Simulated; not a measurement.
# F interstitial in SiC: how the atoms around it move

An F interstitial in SiC, a crystal with space group P6₃mc: neutral, in a supercell of 109 atoms whose total spin moment was set to 1 μB. The atoms were relaxed with r²SCAN.

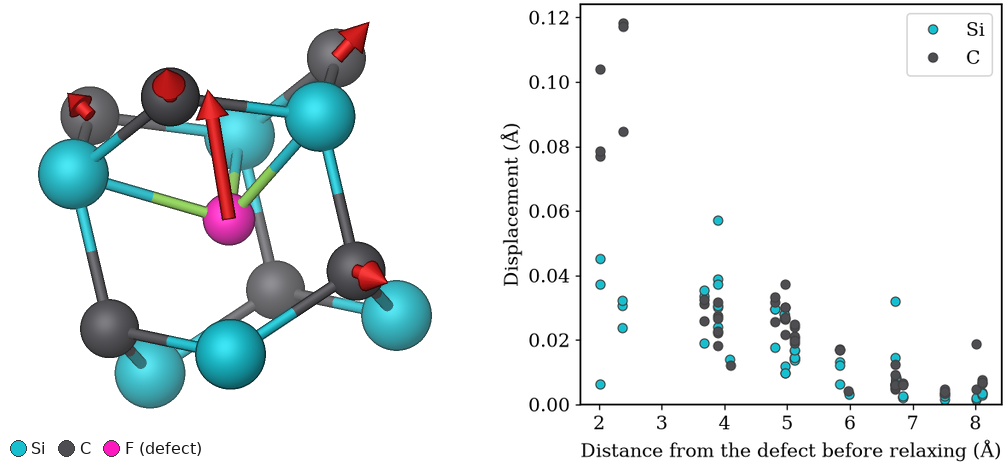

Left: the surroundings of the defect before relaxing, with arrows 5 times as long as the displacements. Right: how far each other atom moves.

The nearest neighbours of the F atom are three Si and three C. Some of them move toward it and others away: Si from 2.01 Å to 1.86–1.87 Å; C from 2.01 Å to 2.26 Å. Three C from farther out come as near as that, 2.28–2.29 Å away. F itself leaves the site's centre by 0.31 Å. The largest displacement of another atom is 0.12 Å; beyond 4.6 Å, half the shortest distance between a defect and its periodic image, no atom moves by more than 0.04 Å.

The run (relaxation of atoms, r2SCAN, spin-polarised, Si54C54F, 109 atoms, k-mesh 1×1×1, cutoff 500 eV) took 9.4 min on 4 threads of Arm Neoverse V1, shared host.
